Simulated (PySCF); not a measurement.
# dichlorosilane (SiH2Cl2): spin-spin couplings and electronic excitations at several levels of theory, part 1 of 2

How much do the spin-spin couplings and electronic excitations of dichlorosilane (SiH2Cl2) (`Cl[SiH2]Cl`) depend on the level of theory, and what does each level cost?

The runs use PySCF 2.14.0, with density-fitted response routines of our own; the level of theory stands in each step. All values are computed, except where a source is named. Atoms are numbered from 0 throughout.

**Experimental background.**

NIST CCCBDB Release 22 (SRD 101), experimental dipoles reports, for the gas: dipole moment 1.13 D.

How close the calculation comes is told below.

## Step 1: The starting structure

5 atoms, charge 0, multiplicity 1; geometry from: GFN2-xTB. The atoms were then displaced at random by about 0.03 Å, so the start is not that level's minimum.

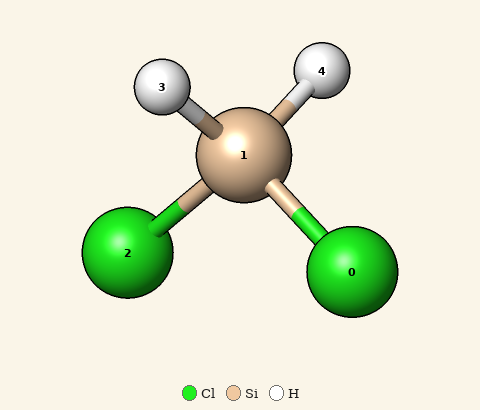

As it starts; chlorine green, silicon light orange, hydrogen white, atoms numbered.

## Step 2: Optimising the geometry at PBE0-D3(BJ)/def2-SVP

The job: settings as JSON, then the geometry in Å.

```
{"job": {"xc": "PBE0", "basis": "def2-SVP", "d3": "d3bj", "grid": 1, "shake": 0.03, "kind": "geom"}, "charge": 0, "multiplicity": 1}
Cl    -1.548220     0.984800    -0.039690
Si    -0.016930    -0.153680    -0.007470
Cl     1.604950     0.975820    -0.090210
H      0.090240    -0.878620     1.237810
H     -0.037930    -1.033090    -1.196940
```

The run is started by

```
OMP_NUM_THREADS=1 python probes_run.py task.json out
```

One launch serves the whole session: the jobs run in the order shown.

The program printed:

```text
step   0  E = -1210.36849096  max force = 0.066322
step   1  E = -1210.38077619  max force = 0.022794
step   2  E = -1210.38216281  max force = 0.006393
step   3  E = -1210.38229730  max force = 0.001852
step   4  E = -1210.38230188  max force = 0.000616
step   5  E = -1210.38229151  max force = 0.001806
step   6  E = -1210.38228039  max force = 0.002968
step   7  E = -1210.38228858  max force = 0.002515
step   8  E = -1210.38229856  max force = 0.001757
step   9  E = -1210.38230674  max force = 0.000699
step  10  E = -1210.38230866  max force = 0.000399
optimisation converged
```

Wall time 12 s (1 thread of Arm Neoverse V1, shared host); peak memory 0.28 GiB.

Relaxation path:

| step | energy from step 0 (eV) | largest force component (eV/Å) |
| --- | --- | --- |
| 0 | 0.0000 | 3.4104 |
| 1 | -0.3343 | 1.1721 |
| 2 | -0.3720 | 0.3287 |
| 3 | -0.3757 | 0.0952 |
| 4 | -0.3758 | 0.0317 |
| 5 | -0.3755 | 0.0929 |
| 6 | -0.3752 | 0.1526 |
| 7 | -0.3755 | 0.1293 |
| 8 | -0.3757 | 0.0903 |
| 9 | -0.3759 | 0.0359 |
| 10 | -0.3760 | 0.0205 |

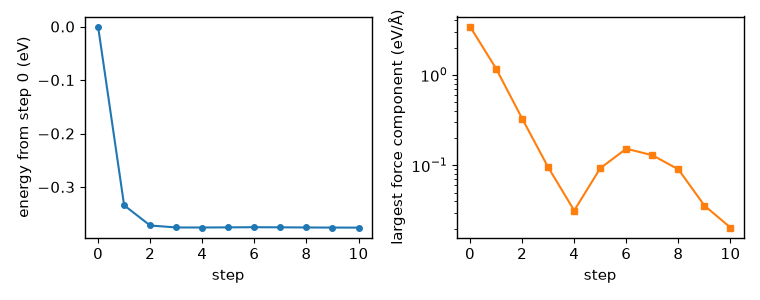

Energy and largest force along the relaxation.

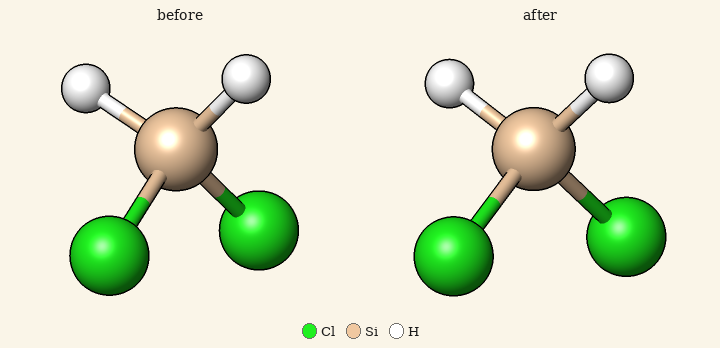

Before and after, at one scale.

Distances of close pairs at the start and the end, largest changes first:

| bond | before (Å) | after (Å) | change (Å) |
| --- | --- | --- | --- |
| Cl0–Si1 | 1.908 | 2.056 | +0.147 |
| Si1–Cl2 | 1.978 | 2.055 | +0.077 |
| Si1–H3 | 1.445 | 1.483 | +0.038 |
| Si1–H4 | 1.479 | 1.483 | +0.004 |

The end geometry stands in the next job.

| at the end point | value |
| --- | --- |
| point group (found at 0.08 Å tolerance) | C2v |
| rotational constants (GHz, main isotopes) | 13.874, 2.515, 2.186 |
| dipole moment (D) | 1.34 |

## Step 3: Spin-spin couplings: B3LYP/cc-pVTZ

The job: settings as JSON, then the geometry in Å.

```
{"job": {"kind": "j", "xc": "B3LYP", "basis": "cc-pVTZ"}, "charge": 0, "multiplicity": 1}
Cl    -1.628131     1.073629     0.010757
Si     0.013854    -0.163171    -0.007441
Cl     1.725490     0.952558    -0.224569
H      0.079960    -0.882400     1.288025
H     -0.099062    -1.085386    -1.163272
```

Level: B3LYP/cc-pVTZ indirect spin-spin coupling, non-relativistic, gas phase.

The program printed:

```text
coarse grid: 6112 points
cycle   1  E = -1211.2493839034  dE =  1.345e-01  |g| = 3.303e-01  |ddm| = 3.615e+00
cycle   2  E = -1211.2305721849  dE =  1.881e-02  |g| = 4.269e-01  |ddm| = 1.209e+00
cycle   3  E = -1211.2775993442  dE = -4.703e-02  |g| = 3.524e-02  |ddm| = 6.388e-01
cycle   4  E = -1211.2778878758  dE = -2.885e-04  |g| = 1.300e-02  |ddm| = 6.019e-02
cycle   5  E = -1211.2779332369  dE = -4.536e-05  |g| = 1.940e-03  |ddm| = 1.888e-02
cycle   6  E = -1211.2779340586  dE = -8.217e-07  |g| = 5.003e-04  |ddm| = 3.878e-03
final grid: 46168 points
cycle   7  E = -1211.2941257982  dE = -6.407e-06  |g| = 2.934e-03  |ddm| = 2.315e-02
cycle   8  E = -1211.2941252651  dE =  5.331e-07  |g| = 2.988e-03  |ddm| = 7.623e-03
cycle   9  E = -1211.2941273113  dE = -2.046e-06  |g| = 4.386e-04  |ddm| = 4.576e-03
cycle  10  E = -1211.2941273648  dE = -5.357e-08  |g| = 7.718e-05  |ddm| = 6.516e-04
cycle  11  E = -1211.2941273665  dE = -1.673e-09  |g| = 8.267e-06  |ddm| = 1.406e-04
cycle  12  E = -1211.2941273665  dE = -1.455e-11  |g| = 3.727e-06  |ddm| = 1.977e-05
converged SCF energy = -1211.2941273665

Indirect spin-spin couplings (Hz)
  i      j    bonds     total        FC       PSO       DSO        SD
  1 Si   3 H    1   -226.272  -226.658     0.957    -0.341    -0.229
  1 Si   4 H    1   -226.328  -226.716     0.958    -0.341    -0.230
  3 H    4 H    2     25.736    26.773     0.841    -1.968     0.090
```

It took 7 s on 1 thread of Arm Neoverse V1, shared host; peak memory 0.47 GiB.

The basis is not made for couplings: without tight functions at the nuclei these values are rough.

A choice of the couplings up to four bonds, sorted by the number of bonds, with means over like pairs; isotopes 1H, 29Si:

| pair | bonds | J (Hz) | Fermi contact (Hz) |
| --- | --- | --- | --- |
| Si1–H3 | 1 | -226.3 | -226.7 |
| H3–H4 | 2 | 25.7 | 26.8 |

The response was solved for the nuclei of H, Si alone, so couplings that need other nuclei can be missing.

Quadrupole couplings from the field gradients of the same density:

| atom | isotope | eQq/h (MHz) | η |
| --- | --- | --- | --- |
| Cl0 | 35Cl | -39.3 | 0.08 |
| Cl2 | 35Cl | -39.2 | 0.08 |

## Step 4: Indirect couplings: B3LYP/6-31G*

The job: settings as JSON, then the geometry in Å.

```
{"job": {"kind": "j", "xc": "B3LYP", "basis": "6-31G*"}, "charge": 0, "multiplicity": 1}
Cl    -1.628131     1.073629     0.010757
Si     0.013854    -0.163171    -0.007441
Cl     1.725490     0.952558    -0.224569
H      0.079960    -0.882400     1.288025
H     -0.099062    -1.085386    -1.163272
```

With the program's defaults for keys left out, this is: B3LYP/6-31G* indirect spin-spin coupling, non-relativistic, gas phase.

The program printed:

```text
coarse grid: 6112 points
cycle   1  E = -1211.1851858944  dE =  1.542e-01  |g| = 3.286e-01  |ddm| = 2.040e+00
cycle   2  E = -1211.1675002311  dE =  1.769e-02  |g| = 4.096e-01  |ddm| = 1.017e+00
cycle   3  E = -1211.2207373476  dE = -5.324e-02  |g| = 1.571e-02  |ddm| = 5.729e-01
cycle   4  E = -1211.2208070207  dE = -6.967e-05  |g| = 5.650e-03  |ddm| = 2.681e-02
cycle   5  E = -1211.2208157372  dE = -8.717e-06  |g| = 9.499e-04  |ddm| = 7.596e-03
final grid: 46168 points
cycle   6  E = -1211.1719511084  dE = -1.330e-06  |g| = 2.905e-03  |ddm| = 9.760e-03
cycle   7  E = -1211.1719506849  dE =  4.235e-07  |g| = 3.097e-03  |ddm| = 8.569e-03
cycle   8  E = -1211.1719537031  dE = -3.018e-06  |g| = 2.662e-04  |ddm| = 4.554e-03
cycle   9  E = -1211.1719537244  dE = -2.139e-08  |g| = 1.310e-05  |ddm| = 3.276e-04
cycle  10  E = -1211.1719537245  dE = -5.662e-11  |g| = 3.367e-06  |ddm| = 2.489e-05
converged SCF energy = -1211.1719537245

Indirect spin-spin couplings (Hz)
  i      j    bonds     total        FC       PSO       DSO        SD
  1 Si   3 H    1   -250.217  -250.278     1.059    -0.368    -0.629
  1 Si   4 H    1   -250.307  -250.368     1.060    -0.368    -0.630
  3 H    4 H    2     26.299    27.837     0.323    -1.894     0.033
```

Run time: 2.4 s. Hardware: 1 thread of Arm Neoverse V1, shared host; peak memory 0.33 GiB.

The basis is not made for couplings: without tight functions at the nuclei these values are rough.

Key values: J(Si1,H3) -250.3 Hz, J(H3,H4) 26.3 Hz (means over like pairs).

## Step 5: Excited states and response: HF/def2-SVPD

The job: settings as JSON, then the geometry in Å.

```
{"job": {"kind": "uv", "xc": "HF", "basis": "def2-SVPD", "ip": true}, "charge": 0, "multiplicity": 1}
Cl    -1.628131     1.073629     0.010757
Si     0.013854    -0.163171    -0.007441
Cl     1.725490     0.952558    -0.224569
H      0.079960    -0.882400     1.288025
H     -0.099062    -1.085386    -1.163272
```

With the program's defaults for keys left out, this is: TDDFT HF/def2-SVPD, vertical, gas phase, core orbitals frozen in the response.

The program printed:

```text
final grid: 46168 points
cycle   1  E = -1208.7790872573  dE =  9.114e-02  |g| = 3.666e-01  |ddm| = 2.193e+00
cycle   2  E = -1208.8208939542  dE = -4.181e-02  |g| = 1.647e-01  |ddm| = 8.168e-01
cycle   3  E = -1208.8294039397  dE = -8.510e-03  |g| = 2.635e-02  |ddm| = 2.555e-01
cycle   4  E = -1208.8298046441  dE = -4.007e-04  |g| = 4.180e-03  |ddm| = 1.094e-01
cycle   5  E = -1208.8298172441  dE = -1.260e-05  |g| = 1.147e-03  |ddm| = 1.470e-02
cycle   6  E = -1208.8298183945  dE = -1.150e-06  |g| = 3.613e-04  |ddm| = 2.856e-03
cycle   7  E = -1208.8298185066  dE = -1.121e-07  |g| = 6.699e-05  |ddm| = 9.850e-04
cycle   8  E = -1208.8298185102  dE = -3.647e-09  |g| = 1.307e-05  |ddm| = 1.977e-04
cycle   9  E = -1208.8298185103  dE = -1.244e-10  |g| = 3.090e-06  |ddm| = 4.133e-05
converged SCF energy = -1208.8298185103

Static polarisability (au): isotropic 49.932, principal 43.643 48.573 57.582

Singlet excitations
state   eV       nm        f      main configurations
  1   8.8378    140.3   0.02018   H->L+1 0.63, H->L+3 0.10
  2   8.9244    138.9   0.00001   H->L+2 0.63, H-2->L+1 0.09
  3   9.2331    134.3   0.02334   H-1->L+1 0.46, H-3->L+2 0.20, H-1->L+6 0.12
  4   9.6139    129.0   0.08702   H-1->L+2 0.41, H-3->L+1 0.30
  5   9.6486    128.5   0.02629   H->L 0.69, H->L+3 0.17
  6   9.7071    127.7   0.00000   H-2->L+1 0.51, H-2->L+12 0.13, H-2->L+6 0.10
  7   9.9902    124.1   0.03270   H-3->L+1 0.32, H-1->L+2 0.28
  8  10.1054    122.7   0.08407   H-2->L+2 0.60, H->L+3 0.17
  9  10.2243    121.3   0.00014   H-1->L 0.59, H-3->L+2 0.15
 10  10.4295    118.9   0.26542   H-3->L+2 0.31, H-1->L+1 0.16, H-1->L+3 0.16

Triplet excitations (Tamm-Dancoff, eV): 8.2028 8.2284 8.5151 8.6068
Vertical ionisation energy (delta-SCF) = 11.6662 eV
```

It took 3.4 s on 1 thread of Arm Neoverse V1, shared host; peak memory 0.33 GiB.

The orbitals next to the gap, with their largest atomic shares:

| orbital | eV | atoms |
| --- | --- | --- |
| HOMO−3 | -13.23 | Cl0 39 %, Cl2 39 %, Si1 15 % |
| HOMO−2 | -13.20 | Cl0 46 %, Cl2 46 %, Si1 8 % |
| HOMO−1 | -12.78 | Cl0 48 %, Cl2 48 % |
| HOMO | -12.45 | Cl2 30 %, Cl0 30 %, Si1 19 % |
| LUMO | 2.26 | Si1 61 %, Cl0 11 %, Cl2 11 % |
| LUMO+1 | 2.54 | Cl0 32 %, Cl2 32 %, Si1 21 % |
| LUMO+2 | 2.70 | Cl2 30 %, Cl0 30 %, Si1 21 % |

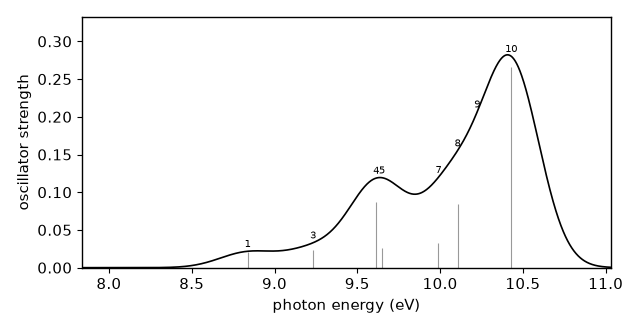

Absorption spectrum from the 10 singlet states computed; above the last one it falls off for lack of states. Lines are broadened to a width of 0.40 eV (Gaussian).

Further results of this job:

| property | computed | measured |
| --- | --- | --- |
| dipole moment (D) | 1.52 | 1.13 |
| polarisability (Å³) | 7.40 | – |
| HOMO–LUMO gap (eV) | 14.70 | – |
| −ε(HOMO) (eV) | 12.45 | – |

Measured: gas; NIST CCCBDB Release 22 (SRD 101), experimental dipoles.

## Step 6: Ultraviolet spectrum: LDA/def2-SVPD

The job: settings as JSON, then the geometry in Å.

```
{"job": {"kind": "uv", "xc": "LDA", "basis": "def2-SVPD", "ip": true}, "charge": 0, "multiplicity": 1}
Cl    -1.628131     1.073629     0.010757
Si     0.013854    -0.163171    -0.007441
Cl     1.725490     0.952558    -0.224569
H      0.079960    -0.882400     1.288025
H     -0.099062    -1.085386    -1.163272
```

With the program's defaults for keys left out, this is: TDDFT LDA/def2-SVPD, vertical, gas phase, core orbitals frozen in the response.

The program printed:

```text
coarse grid: 6112 points
cycle   1  E = -1206.5441641755  dE =  1.188e-01  |g| = 2.656e-01  |ddm| = 2.494e+00
cycle   2  E = -1206.5141739224  dE =  2.999e-02  |g| = 4.174e-01  |ddm| = 9.387e-01
cycle   3  E = -1206.5637746262  dE = -4.960e-02  |g| = 4.706e-02  |ddm| = 5.782e-01
cycle   4  E = -1206.5644452277  dE = -6.706e-04  |g| = 1.621e-02  |ddm| = 7.090e-02
cycle   5  E = -1206.5645229093  dE = -7.768e-05  |g| = 2.677e-03  |ddm| = 2.237e-02
cycle   6  E = -1206.5645256638  dE = -2.755e-06  |g| = 3.884e-04  |ddm| = 6.116e-03
final grid: 46168 points
cycle   7  E = -1206.6775880166  dE = -2.390e-06  |g| = 1.103e-03  |ddm| = 1.404e-02
cycle   8  E = -1206.6775877409  dE =  2.757e-07  |g| = 1.415e-03  |ddm| = 3.146e-03
cycle   9  E = -1206.6775882761  dE = -5.352e-07  |g| = 2.463e-04  |ddm| = 2.110e-03
cycle  10  E = -1206.6775882953  dE = -1.921e-08  |g| = 5.374e-05  |ddm| = 3.670e-04
cycle  11  E = -1206.6775882963  dE = -9.134e-10  |g| = 7.282e-06  |ddm| = 8.732e-05
converged SCF energy = -1206.6775882963

Static polarisability (au): isotropic 56.701, principal 48.504 54.799 66.799

Singlet excitations
state   eV       nm        f      main configurations
  1   6.5576    189.1   0.00957   H->L 0.99
  2   6.7470    183.8   0.00000   H->L+1 0.98
  3   7.1288    173.9   0.03267   H-1->L 0.91
  4   7.1497    173.4   0.01308   H-1->L+1 0.94
  5   7.1699    172.9   0.00000   H-2->L 0.98
  6   7.3207    169.4   0.00854   H-2->L+1 0.93
  7   7.3959    167.6   0.02364   H-3->L 0.95
  8   7.5147    165.0   0.01807   H->L+2 0.90
  9   7.6568    161.9   0.01968   H-3->L+1 0.60, H-1->L+2 0.32
 10   7.7847    159.3   0.05972   H-1->L+2 0.67, H-3->L+1 0.27

Triplet excitations (Tamm-Dancoff, eV): 6.3090 6.4910 6.6401 6.8662
Vertical ionisation energy (delta-SCF) = 10.9282 eV
Vertical electron affinity (delta-SCF) = -0.9236 eV
```

Wall time 14 s (1 thread of Arm Neoverse V1, shared host); peak memory 0.33 GiB.

This run: HOMO -7.87 eV, LUMO -1.43 eV; lowest singlet 6.56 eV.

## Step 7: Excited states and response: PBE/def2-SVPD

The job: settings as JSON, then the geometry in Å.

```
{"job": {"kind": "uv", "xc": "PBE", "basis": "def2-SVPD", "ip": true}, "charge": 0, "multiplicity": 1}
Cl    -1.628131     1.073629     0.010757
Si     0.013854    -0.163171    -0.007441
Cl     1.725490     0.952558    -0.224569
H      0.079960    -0.882400     1.288025
H     -0.099062    -1.085386    -1.163272
```

With the program's defaults for keys left out, this is: TDDFT PBE/def2-SVPD, vertical, gas phase, core orbitals frozen in the response.

The program printed:

```text
coarse grid: 6112 points
cycle   1  E = -1210.0981016533  dE =  1.173e-01  |g| = 2.767e-01  |ddm| = 2.558e+00
cycle   2  E = -1210.0687267331  dE =  2.937e-02  |g| = 4.202e-01  |ddm| = 9.498e-01
cycle   3  E = -1210.1197820933  dE = -5.106e-02  |g| = 4.918e-02  |ddm| = 5.866e-01
cycle   4  E = -1210.1205818553  dE = -7.998e-04  |g| = 1.338e-02  |ddm| = 7.395e-02
cycle   5  E = -1210.1206335369  dE = -5.168e-05  |g| = 2.595e-03  |ddm| = 2.028e-02
cycle   6  E = -1210.1206361891  dE = -2.652e-06  |g| = 3.648e-04  |ddm| = 5.853e-03
final grid: 46168 points
cycle   7  E = -1210.2869136205  dE = -7.603e-06  |g| = 1.300e-03  |ddm| = 1.490e-02
cycle   8  E = -1210.2869135827  dE =  3.783e-08  |g| = 1.396e-03  |ddm| = 4.969e-03
cycle   9  E = -1210.2869142118  dE = -6.291e-07  |g| = 2.048e-04  |ddm| = 2.483e-03
cycle  10  E = -1210.2869142221  dE = -1.025e-08  |g| = 7.693e-05  |ddm| = 3.098e-04
cycle  11  E = -1210.2869142238  dE = -1.789e-09  |g| = 1.854e-05  |ddm| = 1.281e-04
cycle  12  E = -1210.2869142240  dE = -1.098e-10  |g| = 3.327e-06  |ddm| = 2.823e-05
converged SCF energy = -1210.2869142240

Static polarisability (au): isotropic 55.974, principal 47.814 54.060 66.049

Singlet excitations
state   eV       nm        f      main configurations
  1   6.7019    185.0   0.01119   H->L 0.99
  2   6.9113    179.4   0.00000   H->L+1 0.98
  3   7.2046    172.1   0.03459   H-1->L 0.92
  4   7.2538    170.9   0.00000   H-2->L 0.98
  5   7.2590    170.8   0.01164   H-1->L+1 0.93
  6   7.4356    166.7   0.00877   H-2->L+1 0.90, H->L+2 0.10
  7   7.4889    165.6   0.02622   H-3->L 0.93
  8   7.5886    163.4   0.01462   H->L+2 0.88, H-2->L+1 0.09
  9   7.7244    160.5   0.00365   H-1->L+2 0.56, H-3->L+1 0.40
 10   7.8423    158.1   0.07555   H-3->L+1 0.48, H-1->L+2 0.43

Triplet excitations (Tamm-Dancoff, eV): 6.4022 6.6065 6.6754 6.9503
Vertical ionisation energy (delta-SCF) = 10.8614 eV
Vertical electron affinity (delta-SCF) = -1.0646 eV
```

Wall time 23 s (1 thread of Arm Neoverse V1, shared host); peak memory 0.33 GiB.

Key values: HOMO -7.83 eV, LUMO -1.23 eV; lowest singlet 6.70 eV.

## Step 8: Ultraviolet spectrum: B3LYP/def2-SVPD

The job: settings as JSON, then the geometry in Å.

```
{"job": {"kind": "uv", "xc": "B3LYP", "basis": "def2-SVPD", "ip": true}, "charge": 0, "multiplicity": 1}
Cl    -1.628131     1.073629     0.010757
Si     0.013854    -0.163171    -0.007441
Cl     1.725490     0.952558    -0.224569
H      0.079960    -0.882400     1.288025
H     -0.099062    -1.085386    -1.163272
```

With the program's defaults for keys left out, this is: TDDFT B3LYP/def2-SVPD, vertical, gas phase, core orbitals frozen in the response.

The program printed:

```text
coarse grid: 6112 points
cycle   1  E = -1210.7152328390  dE =  1.142e-01  |g| = 2.987e-01  |ddm| = 2.438e+00
cycle   2  E = -1210.6989886224  dE =  1.624e-02  |g| = 3.811e-01  |ddm| = 9.358e-01
cycle   3  E = -1210.7418196658  dE = -4.283e-02  |g| = 2.326e-02  |ddm| = 5.138e-01
cycle   4  E = -1210.7419776033  dE = -1.579e-04  |g| = 7.114e-03  |ddm| = 3.610e-02
cycle   5  E = -1210.7419916716  dE = -1.407e-05  |g| = 1.349e-03  |ddm| = 1.138e-02
cycle   6  E = -1210.7419922462  dE = -5.746e-07  |g| = 2.290e-04  |ddm| = 2.745e-03
final grid: 46168 points
cycle   7  E = -1210.8688465253  dE = -3.172e-06  |g| = 2.314e-03  |ddm| = 1.666e-02
cycle   8  E = -1210.8688460850  dE =  4.403e-07  |g| = 2.546e-03  |ddm| = 6.424e-03
cycle   9  E = -1210.8688478622  dE = -1.777e-06  |g| = 2.523e-04  |ddm| = 3.550e-03
cycle  10  E = -1210.8688478823  dE = -2.011e-08  |g| = 3.477e-05  |ddm| = 3.414e-04
cycle  11  E = -1210.8688478827  dE = -3.847e-10  |g| = 6.715e-06  |ddm| = 6.949e-05
converged SCF energy = -1210.8688478827

Static polarisability (au): isotropic 54.330, principal 46.721 52.563 63.704

Singlet excitations
state   eV       nm        f      main configurations
  1   7.2002    172.2   0.01550   H->L 0.98
  2   7.4291    166.9   0.00000   H->L+1 0.97
  3   7.6277    162.5   0.03081   H-1->L 0.88, H-3->L+1 0.11
  4   7.7548    159.9   0.00000   H-2->L 0.97
  5   7.8451    158.0   0.02707   H-1->L+1 0.95
  6   7.9760    155.4   0.02030   H-3->L 0.97
  7   8.0577    153.9   0.00157   H-2->L+1 0.55, H->L+2 0.44
  8   8.0833    153.4   0.02705   H->L+2 0.54, H-2->L+1 0.44
  9   8.3331    148.8   0.00028   H-1->L+2 0.78, H-3->L+1 0.19
 10   8.3988    147.6   0.09619   H-3->L+1 0.63, H-1->L+2 0.20

Triplet excitations (Tamm-Dancoff, eV): 6.8620 7.0633 7.0959 7.4286
Vertical ionisation energy (delta-SCF) = 11.2803 eV
```

Wall time 14 s (1 thread of Arm Neoverse V1, shared host); peak memory 0.4 GiB.

In short: HOMO -8.94 eV, LUMO -0.56 eV; lowest singlet 7.20 eV.

## Step 9: TDDFT and polarisability: PBE0/def2-SVPD

The job: settings as JSON, then the geometry in Å.

```
{"job": {"kind": "uv", "xc": "PBE0", "basis": "def2-SVPD", "ip": true}, "charge": 0, "multiplicity": 1}
Cl    -1.628131     1.073629     0.010757
Si     0.013854    -0.163171    -0.007441
Cl     1.725490     0.952558    -0.224569
H      0.079960    -0.882400     1.288025
H     -0.099062    -1.085386    -1.163272
```

Level: TDDFT PBE0/def2-SVPD, vertical, gas phase, core orbitals frozen in the response.

The program printed:

```text
coarse grid: 6112 points
cycle   1  E = -1210.2459271044  dE =  1.098e-01  |g| = 2.810e-01  |ddm| = 2.424e+00
cycle   2  E = -1210.2364706278  dE =  9.456e-03  |g| = 3.348e-01  |ddm| = 8.605e-01
cycle   3  E = -1210.2700071972  dE = -3.354e-02  |g| = 1.956e-02  |ddm| = 4.565e-01
cycle   4  E = -1210.2701145694  dE = -1.074e-04  |g| = 5.903e-03  |ddm| = 3.172e-02
cycle   5  E = -1210.2701241565  dE = -9.587e-06  |g| = 1.069e-03  |ddm| = 1.052e-02
final grid: 46168 points
cycle   6  E = -1210.3953317124  dE = -5.242e-06  |g| = 1.206e-03  |ddm| = 1.267e-02
cycle   7  E = -1210.3953316654  dE =  4.703e-08  |g| = 1.287e-03  |ddm| = 3.214e-03
cycle   8  E = -1210.3953321350  dE = -4.696e-07  |g| = 1.133e-04  |ddm| = 1.693e-03
cycle   9  E = -1210.3953321392  dE = -4.153e-09  |g| = 2.477e-05  |ddm| = 1.778e-04
cycle  10  E = -1210.3953321394  dE = -1.930e-10  |g| = 3.692e-06  |ddm| = 3.569e-05
converged SCF energy = -1210.3953321394

Static polarisability (au): isotropic 53.750, principal 46.197 52.041 63.011

Singlet excitations
state   eV       nm        f      main configurations
  1   7.3350    169.0   0.01309   H->L 0.98
  2   7.5415    164.4   0.00000   H->L+1 0.97
  3   7.8248    158.5   0.02912   H-1->L 0.84, H-3->L+1 0.14
  4   7.9691    155.6   0.00000   H-2->L 0.96
  5   8.0259    154.5   0.03042   H-1->L+1 0.92
  6   8.1815    151.5   0.01657   H-3->L 0.94
  7   8.2818    149.7   0.01381   H-2->L+1 0.95
  8   8.3076    149.2   0.02019   H->L+2 0.96
  9   8.5842    144.4   0.07320   H-3->L+1 0.78, H-1->L 0.11
 10   8.6589    143.2   0.03258   H-1->L+2 0.96

Triplet excitations (Tamm-Dancoff, eV): 6.9567 7.1110 7.2440 7.5608
Vertical ionisation energy (delta-SCF) = 11.3558 eV
```

Wall time 12 s (1 thread of Arm Neoverse V1, shared host); peak memory 0.4 GiB.

This run: HOMO -9.19 eV, LUMO -0.33 eV; lowest singlet 7.33 eV.

(Continued in part 2 of 2.)
